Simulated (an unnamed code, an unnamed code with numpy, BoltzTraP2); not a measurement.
## Strain and the band edges of TiO2 (Anatase)

What does a small strain do to the gap and valleys of TiO2 (Anatase)?

Calculated with the unnamed code; DFT PBEsol, scalar-relativistic, plane waves, PAW.

Experimental background.

For TiO2, anatase (commercial powder, mean particle diameter 143 nm, hand pressed, 300 K), “Part I: determination of a structure/property transformation mechanism responsible for changes in the point of zero change of anatase titania with decreasing particle size” (2024, pmc:11477903) gives, by UV-VIS-NIR reflection spectroscopy: band gap (indirect optical gap from reflection cut-off wavelength, 143 nm …) 3.261 eV [Gap from reflection cut-off wavelength, not a Tauc fit; hand-pressed powder; same powder …].

This is a report of a sequence of runs, with most program output left out.

## Step 1: The structure

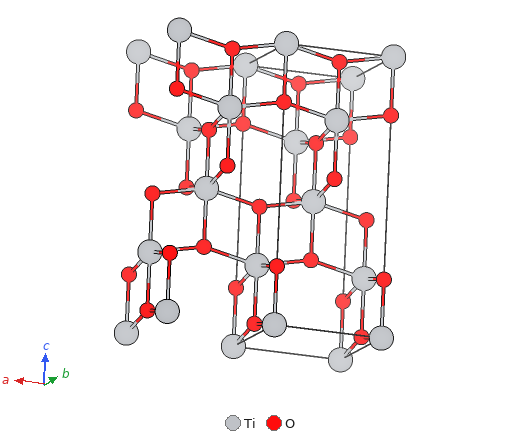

The starting structure, seen from a free direction (titanium light grey, oxygen red). 2×1×1 cells are drawn. This picture shows the conventional cell, with its axes. Some periodic images of atoms are drawn too.

Structure file:

```cif
data_structure
_symmetry_space_group_name_H-M 'I4_1/amd:1'
_symmetry_Int_Tables_number 141
_cell_length_a 3.7842
_cell_length_b 3.7842
_cell_length_c 9.5146
_cell_angle_alpha 90.000
_cell_angle_beta 90.000
_cell_angle_gamma 90.000
_cell_volume 136.25
loop_
_atom_site_label
_atom_site_type_symbol
_atom_site_symmetry_multiplicity
_atom_site_Wyckoff_symbol
_atom_site_fract_x
_atom_site_fract_y
_atom_site_fract_z
_atom_site_occupancy
Ti1 Ti 4 a 0.00000 0.00000 0.00000 1
O1 O 8 e 0.00000 0.00000 0.20810 1
```

## Step 2: Run at the given cell

The cell keeps its given size, so that the results do not carry the functional's error in volume. The ions relax in it.

input.yaml reads:

```yaml
crystal:
  lattice:
    - [-1.8921, 1.8921, 4.7573]
    - [1.8921, -1.8921, 4.7573]
    - [1.8921, 1.8921, -4.7573]
  atoms:
    - { symbol: Ti, position: [0.0, 0.0, 0.0] }
    - { symbol: Ti, position: [0.75, 0.25, 0.5] }
    - { symbol: O, position: [0.2081, 0.2081, 0.0] }
    - { symbol: O, position: [0.9581, 0.4581, 0.5] }
    - { symbol: O, position: [0.5419, 0.0419, 0.5] }
    - { symbol: O, position: [0.7919, 0.7919, 0.0] }
kpoints:
  mp_grid: { grid: [10, 10, 10] }
hamiltonian:
  xc: pbesol
scf:
  occupations: { method: gaussian, width: 0.02 }
output:
  forces: true
  stress: true
  eigenvalues: true
  populations: true
relax:
  adjacent_minimum: "off"
  f_tol: 0.001
  max_steps: 60
```

On the command line:

```
$ dft run input.yaml --threads 4 --pin off --max-ram 16384MiB --backend cpu --events-out ev --progress --plain --runs-dir out
```

Run time: 8.1 s. Hardware: 4 threads of Arm Neoverse V2, shared host; peak memory 0.49 GiB; 31 s of CPU time.

No atom moved by 0.005 Å in the relaxation.

Numbers from this step:

- free energy: -7199.7314 eV
- pressure: -1.028 GPa
- energy per atom: -1199.9552 eV
- volume per atom: 11.35 Å³
- VBM k: 0, 0, 0.4
- CBM k: 0, 0, 0
- gap on the ground-state mesh: 2.091 eV
- direct gap on the ground-state mesh: 2.421 eV

## Step 3: Effective masses

Central differences along 13 directions give the curvature at each extremum. Two step lengths are used, which the caption names.

input.yaml reads:

```yaml
crystal:
  lattice:
    - [-1.8921, 1.8921, 4.7573]
    - [1.8921, -1.8921, 4.7573]
    - [1.8921, 1.8921, -4.7573]
  atoms:
    - { symbol: Ti, position: [0.0, 0.0, 0.0] }
    - { symbol: Ti, position: [0.75, 0.25, 0.5] }
    - { symbol: O, position: [0.2080370225, 0.2080370225, 0.0] }
    - { symbol: O, position: [0.9580370225, 0.4580370225, 0.5] }
    - { symbol: O, position: [0.5419629775, 0.0419629775, 0.5] }
    - { symbol: O, position: [0.7919629775, 0.7919629775, 0.0] }
kpoints:
  mp_grid: { grid: [10, 10, 10] }
hamiltonian:
  xc: pbesol
scf:
  occupations: { method: gaussian, width: 0.01 }
  n_extra_bands: 12
output:
  eigenvalues: true
  eigenstates:
    kpoints:
      - [0.0, 0.0, 0.0]
      - [-0.002409097, 0.002409097, 0.002409097]
      - [0.002409097, -0.002409097, 0.002409097]
      - [0.006057182, 0.006057182, -0.006057182]
      - [0.0, 0.0, 0.003406977]
      - [-0.003406977, 0.003406977, 0.0]
      - [0.002579586, 0.005986563, -0.002579586]
      - [-0.005986563, -0.002579586, 0.005986563]
      [... 151 more points cut here ...]
checkpoint:
  read: start.run
  write: ck
  compress: false
  write_wavefunctions: false
  write_every: 100000
```

It took 5.6 s on 4 threads; peak memory 0.47 GiB; 22 s of CPU time.

Numbers from this step:

```yaml
free_energy: -7199.7315 eV
gap: 2.074 eV
least_direct_gap_at_the_extrema: 2.556 eV
```

Principal masses from central differences at 0.008 and 0.03 1/Å; none where several bands meet, where no mass tensor could be fitted or where the gap at the point is too small for a parabola. Band extrema:

| band | point | k1 | k2 | k3 | valleys in the zone | degeneracy | E - E_VBM (eV) | direct gap there (eV) | m1 (m_e) | m2 (m_e) | m3 (m_e) | DOS mass of one valley (m_e) | conductivity mass (m_e) | non-parabolicity (1/eV) |
| --- | --- | --- | --- | --- | --- | --- | --- | --- | --- | --- | --- | --- | --- | --- |
| conduction | Γ | 0 | 0 | 0 | 1 | 1 | 2.074 | 2.556 | 0.392 | 0.392 | 3.81 | 0.836 | 0.559 | - |
| valence | Γ-X 0.88 | 0 | 0 | 0.4378 | 4 | 1 | 0 | 3.235 | 0.903 | 1.68 | 2.2 | 1.49 | 1.39 | - |
| valence | M | -0.5 | -0.5 | -0.5 | 1 | 2 | -0.1247 | 2.567 | - | - | - | - | - | - |

The refined gap is 2.074 eV, 17 meV under the value on the ground-state mesh, which misses an extremum.

## Step 4: Strained cell: uniform, +0.5 %

Uniform scaling of the cell gives the volume potentials and the stiffness against it.

The cell differs from the one that the last finished run ended in (a 5.458 → 5.485 Å, b 5.458 → 5.485 Å, c 5.458 → 5.485 Å).

input.yaml reads:

```yaml
crystal:
  lattice:
    - [-1.9015605, 1.9015605, 4.7810865]
    - [1.9015605, -1.9015605, 4.7810865]
    - [1.9015605, 1.9015605, -4.7810865]
  atoms:
    - { symbol: Ti, position: [0.0, 0.0, 0.0] }
    - { symbol: Ti, position: [0.75, 0.25, 0.5] }
    - { symbol: O, position: [0.2080370225, 0.2080370225, 0.0] }
    - { symbol: O, position: [0.9580370225, 0.4580370225, 0.5] }
    - { symbol: O, position: [0.5419629775, 0.0419629775, 0.5] }
    - { symbol: O, position: [0.7919629775, 0.7919629775, 0.0] }
kpoints:
  mp_grid: { grid: [8, 8, 8] }
hamiltonian:
  xc: pbesol
scf:
  occupations: { method: gaussian, width: 0.01 }
  n_extra_bands: 8
output:
  forces: true
  stress: true
  eigenvalues: true
  eigenstates:
    kpoints:
      - [0.0, 0.0, 0.0]
      - [-0.437827288, 0.437827288, 0.0]
      - [0.0, 0.0, -0.437827288]
  write_potential: true
  volumetric_format: npy
relax:
  adjacent_minimum: "off"
  f_tol: 0.002
  max_steps: 30
```

Elapsed: 8.5 s, on 4 threads; peak memory 0.46 GiB.

Relaxation path:

| step | energy less that of the first step (eV) | largest force component (eV/Å) |
| --- | --- | --- |
| 1 | 0.0000 | 0.0871 |
| 2 | -0.0007 | 0.0475 |
| 3 | -0.0010 | 0.0003 |
| 4 | -0.0010 | 0.0002 |

The run keeps the 16 symmetry operations that it works with, so distortions that break them were not tested.

The relaxed structure:

```cif
data_structure
_symmetry_space_group_name_H-M 'P 1'
_symmetry_Int_Tables_number 1
_cell_length_a 5.4855
_cell_length_b 5.4855
_cell_length_c 5.4855
_cell_angle_alpha 139.435
_cell_angle_beta 139.435
_cell_angle_gamma 58.713
_cell_volume 69.15
loop_
_atom_site_label
_atom_site_type_symbol
_atom_site_fract_x
_atom_site_fract_y
_atom_site_fract_z
_atom_site_occupancy
Ti1 Ti 0.00000 0.00000 0.00000 1
Ti2 Ti 0.75000 0.25000 0.50000 1
O3 O 0.20742 0.20742 0.00000 1
O4 O 0.95742 0.45742 0.50000 1
O5 O 0.54258 0.04258 0.50000 1
O6 O 0.79258 0.79258 0.00000 1
```

From the run's Fermi level; bands 1 to 24 are filled. Levels at the listed points:

| k1 | k2 | k3 | band 22 (eV) | band 23 (eV) | band 24 (eV) | band 25 (eV) | band 26 (eV) | band 27 (eV) |
| --- | --- | --- | --- | --- | --- | --- | --- | --- |
| 0 | 0 | 0 | -1.765 | -1.464 | -1.464 | 1.052 | 1.796 | 2.946 |
| -0.4378 | 0.4378 | 0 | -2.629 | -1.207 | -1.011 | 2.17 | 2.352 | 2.613 |
| 0 | 0 | -0.4378 | -2.629 | -1.207 | -1.011 | 2.17 | 2.352 | 2.613 |

The pressure is -3.86 GPa.

From the first step to the last the energy fell by 0.001 eV, and the largest move was 0.006 Å (O3 and 3 other atoms alike).

## Step 5: Strained cell: uniform, -0.5 %

The same strain reversed: the difference of the two runs gives the linear term.

The cell differs from the one that the last finished run ended in (a 5.485 → 5.431 Å, b 5.485 → 5.431 Å, c 5.485 → 5.431 Å).

Edit input.yaml of step 4 so:

```diff
@@ -2,5 +2,5 @@
   lattice:
-    - [-1.9015605, 1.9015605, 4.7810865]
-    - [1.9015605, -1.9015605, 4.7810865]
-    - [1.9015605, 1.9015605, -4.7810865]
+    - [-1.8826395, 1.8826395, 4.7335135]
+    - [1.8826395, -1.8826395, 4.7335135]
+    - [1.8826395, 1.8826395, -4.7335135]
   atoms:
```

Run time: 7.7 s. Hardware: 4 threads; peak memory 0.46 GiB.

Step by step:

| step | energy less that of the first step (eV) | largest force component (eV/Å) |
| --- | --- | --- |
| 1 | 0.0000 | 0.0913 |
| 2 | -0.0007 | 0.0498 |
| 3 | -0.0010 | 0.0008 |
| 4 | -0.0010 | 0.0008 |

The run keeps the 16 symmetry operations that it works with, so distortions that break them were not tested.

Final coordinates:

```
Ti O
1.0
    -1.88264    1.88264    4.73351
     1.88264   -1.88264    4.73351
     1.88264    1.88264   -4.73351
Ti O
2 4
Direct
  0.00000 0.00000 0.00000
  0.75000 0.25000 0.50000
  0.20864 0.20864 0.00000
  0.95864 0.45864 0.50000
  0.54136 0.04136 0.50000
  0.79136 0.79136 0.00000
```

From the run's Fermi level; bands 1 to 24 are filled. Levels at the listed points:

| k1 | k2 | k3 | band 22 (eV) | band 23 (eV) | band 24 (eV) | band 25 (eV) | band 26 (eV) | band 27 (eV) |
| --- | --- | --- | --- | --- | --- | --- | --- | --- |
| 0 | 0 | 0 | -1.789 | -1.53 | -1.53 | 1.066 | 1.853 | 3.009 |
| -0.4378 | 0.4378 | 0 | -2.742 | -1.213 | -1.019 | 2.272 | 2.463 | 2.732 |
| 0 | 0 | -0.4378 | -2.742 | -1.213 | -1.019 | 2.272 | 2.463 | 2.732 |

The pressure is 2.02 GPa.

First to last step the energy falls by 0.001 eV; the largest move, 0.006 Å, is that of O6 and 3 other atoms alike.

## Step 6: Strained cell: along x, +0.5 %

A stretch along x gives the potentials and stresses for that axis.

Edit input.yaml of step 5 so:

```diff
@@ -2,5 +2,5 @@
   lattice:
-    - [-1.8826395, 1.8826395, 4.7335135]
-    - [1.8826395, -1.8826395, 4.7335135]
-    - [1.8826395, 1.8826395, -4.7335135]
+    - [-1.9015605, 1.8921, 4.7573]
+    - [1.9015605, -1.8921, 4.7573]
+    - [1.9015605, 1.8921, -4.7573]
   atoms:
```

Run time: 13 s. Hardware: 4 threads; peak memory 0.5 GiB; 50 s of CPU time.

Step by step:

| step | energy less that of the first step (eV) | largest force component (eV/Å) |
| --- | --- | --- |
| 1 | 0.0000 | 0.1216 |
| 2 | -0.0004 | 0.0667 |
| 3 | -0.0006 | 0.0007 |
| 4 | -0.0006 | 0.0006 |

Forces are held to the 8 operations that the run works with; a distortion that breaks them can't arise in this run.

The relaxed structure:

```xyz
6
Lattice="-1.9016 1.8921 4.7573 1.9016 -1.8921 4.7573 1.9016 1.8921 -4.7573" Properties=species:S:1:pos:R:3 pbc="T T T"
Ti    0.0000    0.0000   -0.0050
Ti    0.0000    1.8921    2.3837
O     0.0000    0.0000    1.9797
O     0.0000    1.8921    4.3578
O     0.0000    1.8921    0.3989
O     0.0000    0.0000    7.5355
```

From the run's Fermi level; bands 1 to 24 are filled. Levels at the listed points:

| k1 | k2 | k3 | band 22 (eV) | band 23 (eV) | band 24 (eV) | band 25 (eV) | band 26 (eV) | band 27 (eV) |
| --- | --- | --- | --- | --- | --- | --- | --- | --- |
| 0 | 0 | 0 | -1.748 | -1.485 | -1.484 | 1.053 | 1.818 | 2.917 |
| -0.4378 | 0.4378 | 0 | -2.666 | -1.202 | -1.008 | 2.212 | 2.393 | 2.656 |
| 0 | 0 | -0.4378 | -2.666 | -1.202 | -1.008 | 2.212 | 2.393 | 2.656 |

## Step 7: Strained cell: along x, -0.5 %

Edit input.yaml of step 6 so:

```diff
@@ -2,5 +2,5 @@
   lattice:
-    - [-1.9015605, 1.8921, 4.7573]
-    - [1.9015605, -1.8921, 4.7573]
-    - [1.9015605, 1.8921, -4.7573]
+    - [-1.8826395, 1.8921, 4.7573]
+    - [1.8826395, -1.8921, 4.7573]
+    - [1.8826395, 1.8921, -4.7573]
   atoms:
```

It took 13 s on 4 threads; peak memory 0.5 GiB; 50 s of CPU time.

Relaxation path:

| step | energy less that of the first step (eV) | largest force component (eV/Å) |
| --- | --- | --- |
| 1 | 0.0000 | 0.1252 |
| 2 | -0.0004 | 0.0689 |
| 3 | -0.0006 | 0.0015 |
| 4 | -0.0006 | 0.0015 |

The run keeps the 8 symmetry operations that it works with, so distortions that break them were not tested.

Final coordinates:

```xyz
6
Lattice="-1.8826 1.8921 4.7573 1.8826 -1.8921 4.7573 1.8826 1.8921 -4.7573" Properties=species:S:1:pos:R:3 pbc="T T T"
Ti    0.0000    0.0000    0.0051
Ti    0.0000    1.8921    2.3736
O     0.0000    0.0000    1.9791
O     0.0000    1.8921    4.3581
O     0.0000    1.8921    0.3996
O     0.0000    0.0000    7.5352
```

From the run's Fermi level; bands 1 to 24 are filled. Levels at the listed points:

| k1 | k2 | k3 | band 22 (eV) | band 23 (eV) | band 24 (eV) | band 25 (eV) | band 26 (eV) | band 27 (eV) |
| --- | --- | --- | --- | --- | --- | --- | --- | --- |
| 0 | 0 | 0 | -1.772 | -1.509 | -1.508 | 1.067 | 1.833 | 2.962 |
| -0.4378 | 0.4378 | 0 | -2.703 | -1.218 | -1.021 | 2.23 | 2.421 | 2.689 |
| 0 | 0 | -0.4378 | -2.703 | -1.218 | -1.021 | 2.23 | 2.421 | 2.689 |

First to last step the energy falls by 0.001 eV; the largest move, 0.005 Å, is that of Ti1 and 1 other atom alike.

## Step 8: Strained cell: along z, +0.5 %

A stretch along z gives the potentials and stresses for that axis.

Edit input.yaml of step 7 so:

```diff
@@ -2,5 +2,5 @@
   lattice:
-    - [-1.8826395, 1.8921, 4.7573]
-    - [1.8826395, -1.8921, 4.7573]
-    - [1.8826395, 1.8921, -4.7573]
+    - [-1.8921, 1.8921, 4.7810865]
+    - [1.8921, -1.8921, 4.7810865]
+    - [1.8921, 1.8921, -4.7810865]
   atoms:
```

The job ended after 8.6 s (4 threads; peak memory 0.46 GiB).

From the run's Fermi level; bands 1 to 24 are filled. Levels at the listed points:

| k1 | k2 | k3 | band 22 (eV) | band 23 (eV) | band 24 (eV) | band 25 (eV) | band 26 (eV) | band 27 (eV) |
| --- | --- | --- | --- | --- | --- | --- | --- | --- |
| 0 | 0 | 0 | -1.791 | -1.487 | -1.487 | 1.065 | 1.811 | 2.992 |
| -0.4378 | 0.4378 | 0 | -2.666 | -1.222 | -1.024 | 2.188 | 2.38 | 2.645 |
| 0 | 0 | -0.4378 | -2.666 | -1.222 | -1.024 | 2.188 | 2.38 | 2.645 |

## Step 9: Strained cell: along z, -0.5 %

The opposite sign, so that central differences cancel the even orders.

Edit input.yaml of step 8 so:

```diff
@@ -2,5 +2,5 @@
   lattice:
-    - [-1.8921, 1.8921, 4.7810865]
-    - [1.8921, -1.8921, 4.7810865]
-    - [1.8921, 1.8921, -4.7810865]
+    - [-1.8921, 1.8921, 4.7335135]
+    - [1.8921, -1.8921, 4.7335135]
+    - [1.8921, 1.8921, -4.7335135]
   atoms:
```

The job ended after 8.6 s (4 threads; peak memory 0.46 GiB).

From the run's Fermi level; bands 1 to 24 are filled. Levels at the listed points:

| k1 | k2 | k3 | band 22 (eV) | band 23 (eV) | band 24 (eV) | band 25 (eV) | band 26 (eV) | band 27 (eV) |
| --- | --- | --- | --- | --- | --- | --- | --- | --- |
| 0 | 0 | 0 | -1.764 | -1.506 | -1.506 | 1.053 | 1.838 | 2.961 |
| -0.4378 | 0.4378 | 0 | -2.704 | -1.198 | -1.006 | 2.253 | 2.433 | 2.698 |
| 0 | 0 | -0.4378 | -2.704 | -1.198 | -1.006 | 2.253 | 2.433 | 2.698 |

## Step 10: Deformation potentials

Levels of different cells share no zero. Differences between bands need none; single edges are taken against the potential at the nuclei and a deep semicore band.

This step: DFT PBEsol, scalar-relativistic, plane waves, PAW (unnamed code with numpy post-processing).

This step gave:

```
modulus for uniform scaling (Voigt)     : 196.2 GPa
conduction volume potential             : 2.011 eV, from the deepest semicore band
valence volume potential                : 2.745 eV, from the deepest semicore band
longitudinal constants                  : 347, 347, 193.2 GPa, along x, y and z of the run's Cartesian frame, ions relaxed
effective acoustic potentials           : 2.69, 2.74 eV, electrons and holes, as the scattering model takes them: the volume part, with a shear part where a uniaxial potential or b and d were obtained; below cubic symmetry the r.m.s. over the strain directions that were run, each counted once
bulk modulus                            : 177.4 GPa
volume deformation potential of the gap : -0.734 eV, dE_gap/dlnV
pressure coefficient of the gap         : -6.8 meV/GPa
```

Central differences at +-0.005; hydro per unit volume strain; mean over a degenerate set; potential at the nuclei: smooth potential under a Gaussian of 0.2 Å, mean over atoms; neither reference gives absolute potentials. Deformation, by row:

| strain | band | point | kx (Å⁻¹) | ky (Å⁻¹) | kz (Å⁻¹) | dE/d(strain), from the electrostatic potential at the nuclei (eV) | the same from the deepest semicore band (eV) | lowest branch less the mean (eV) | highest branch less the mean (eV) |
| --- | --- | --- | --- | --- | --- | --- | --- | --- | --- |
| hydro | conduction | Γ | 0 | 0 | 0 | 0.224 | 2.011 | - | - |
| hydro | valence | Γ-X 0.88 | 0.727 | -0.727 | 0 | 0.958 | 2.745 | - | - |
| xx | conduction | Γ | 0 | 0 | 0 | -0.787 | 1.212 | - | - |
| xx | valence | Γ-X 0.88 | 0.727 | -0.727 | 0 | 1.836 | 3.835 | - | - |
| zz | conduction | Γ | 0 | 0 | 0 | 2.251 | 3.61 | - | - |
| zz | valence | Γ-X 0.88 | 0.727 | -0.727 | 0 | -0.784 | 0.574 | - | - |

One per cent more volume, by uniform scaling, moves the gap of 2.07 eV by -7 meV.

## Step 11: What came out

| Property | Result |
| --- | --- |
| modulus for uniform scaling (Voigt) | 196.2 GPa |
| conduction volume potential | 2.011 eV, from the deepest semicore band |
| valence volume potential | 2.745 eV, from the deepest semicore band |
| longitudinal constants | 347, 347, 193.2 GPa, along x, y and z of the run's Cartesian frame, ions relaxed |
| effective acoustic potentials | 2.69, 2.74 eV, electrons and holes, as the scattering model takes them: the volume part, with a shear part where a uniaxial potential or b and d were obtained; below cubic symmetry the r.m.s. over the strain directions that were run, each counted once |
| bulk modulus | 177.4 GPa |
| volume deformation potential of the gap | -0.734 eV, dE_gap/dlnV |
| pressure coefficient of the gap | -6.8 meV/GPa |

**Reading.** The gap changes by -0.73 eV per unit of uniform volume strain, and by -7 meV per GPa of hydrostatic pressure. Uniform shrinking of the cell opens the gap. Pressure strains the axes unevenly, so the pressure coefficient follows from the strain along each axis and is not the volume potential over the bulk modulus. Differences between bands need no reference. Shifts of a single edge depend on the reference, and neither one used here is absolute. The cell is held at the given size, where this functional leaves a pressure of -1.0 GPa; gaps, masses and elastic constants belong to that cell. Heavy hole masses rest on level differences of a few meV, which the changing plane-wave count disturbs at this cutoff; they can be off by a quarter. Below cubic symmetry pressure strains the axes unequally, so the pressure coefficient is built from the potentials along the axes and differs from −a/B.

Comparison with the measured values:

| quantity | measured | PBEsol |
| --- | --- | --- |
| band gap (least gap) (eV) | 3.261 | 2.07 (-1.19 eV) |

Measured values from pmc:11477903 (2024).

How well it matches: The band gap is off by -1.19 eV: a clear miss. Local and semilocal functionals usually give gaps below the measured ones. An optical gap can lie under the band gap by the exciton's binding. Zero-point and thermal motion shift the measured gap.

[Launcher and loader lines and one remark on files are left out of these logs.]

[Logs are printed without paths, hosts, clocks, repeated set-up lines and the standing remarks that a program may print on its own settings, such as how far it seeks lower states.]

[Hosts, paths, dates, database ids (printed as entryN), source tags and the programs' standing remarks are cut or masked in the printed files.]
